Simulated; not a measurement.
Related calculations, starting from WSe2 (P6_3/mmc).

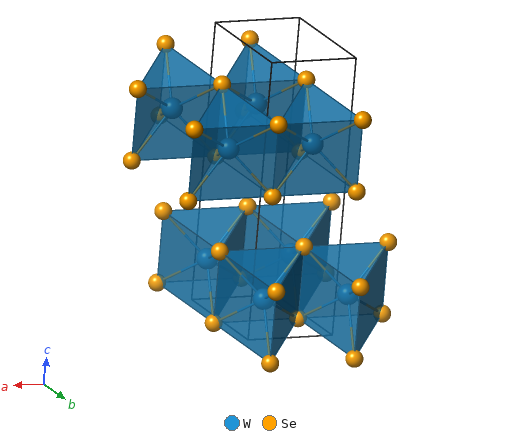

The structure (tungsten blue, selenium orange). 2×2×1 cells are drawn. Some periodic images of atoms are drawn too.

The database entry behind the starting cell differs from later determinations by our own check (a about 0.2 % long), so it need not match the best structure at ambient conditions.

It takes space group P6_3/mmc (No. 194, hexagonal). The conventional cell has a = 3.290 Å, b = 3.290 Å, c = 12.970 Å, α = 90.00°, β = 90.00°, γ = 120.00°. W has 6 Se at 2.53 Å nearest. Nearest to Se lie 3 W at 2.53 Å. Farther neighbours and most contacts between anions are not listed.

```yaml
crystal:
  lattice:
    - [3.29000, 0.00000, 0.00000]
    - [-1.64500, 2.84922, 0.00000]
    - [0.00000, 0.00000, 12.97000]
  atoms:
    - { symbol: W, position: [0.33333, 0.66667, 0.25000] }
    - { symbol: W, position: [0.66667, 0.33333, 0.75000] }
    - { symbol: Se, position: [0.33333, 0.66667, 0.62100] }
    - { symbol: Se, position: [0.66667, 0.33333, 0.12100] }
    - { symbol: Se, position: [0.33333, 0.66667, 0.87900] }
    - { symbol: Se, position: [0.66667, 0.33333, 0.37900] }
```

The cell and positions come from the Crystallography Open Database and are kept as given unless a step says otherwise. Spin-orbit coupling is left out unless a run names it.

G0W0 on PBE, 6×6×2 mesh, hard PAW files, bands and screening cutoff raised together. Program: an electronic-structure code.

```tsv
run	1000 / bands	G0W0 gap (eV)
2105 bands, 380 eV	0.4751	1.322
1284 bands, 270 eV	0.7788	1.311
378 bands, 110 eV	2.646	1.253
```

**Question.** Fit the values against 1000 / bands by a straight line and predict the withheld run, 783 bands, 190 eV (1000 / bands = 1.277). How good is the prediction?

Least squares: the means are x = 1.3 and y = 1.295 eV; Σ(x − x̄)(y − ȳ) = -0.08746 and Σ(x − x̄)² = 2.763, so the slope is -0.03166.

G0W0: 1.337 −0.0317 x eV, with an r.m.s. residual of 0.000 eV. It predicts 1.296 eV; the run gave 1.294 eV, a miss of −0.002 eV, 3 % of the range of the series. The prediction is good.

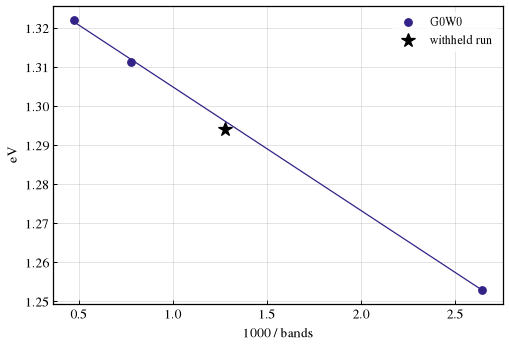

The fit and the withheld run.

The intercept estimates the gap at the basis limit on this mesh; the two highest rungs alone give 1.339 eV.

Limits: not at the basis limit; no spin-orbit coupling; coarse k mesh.

Measured cost of this study's runs, whether or not they are used above (G0W0, PBE, WSe2, 6 atoms, k-mesh 6×6×2, cutoff 760 eV, contour deformation), all on 1 × NVIDIA H100 80GB HBM3 (shared by up to 3 runs) with 4 threads of AMD EPYC 7R13 (Zen 3), shared host:

| empty bands | screening cutoff | wall time |
| --- | --- | --- |
| 318 | 110 eV | 36 s |
| 723 | 190 eV | 86 s |
| 1224 | 270 eV | 4.1 min |
| 2045 | 380 eV | 5.5 min |

[Paths, hosts, dates, memory and timing lines, banners, echoed tables and standing remarks are left out of the program output.]

[Logs are printed without paths, hosts, clocks, repeated set-up lines and the standing remarks that a program may print on its own settings, such as how far it seeks lower states.]

[Runs of the session that timed out or met a known fault of the program may be left out.]

[Cells called generated may have been cut or substituted from an entry of the Crystallography Open Database or the Materials Project.]

[Hosts, paths, dates, database ids (printed as entryN), source tags and the programs' standing remarks are cut or masked in the printed files.]
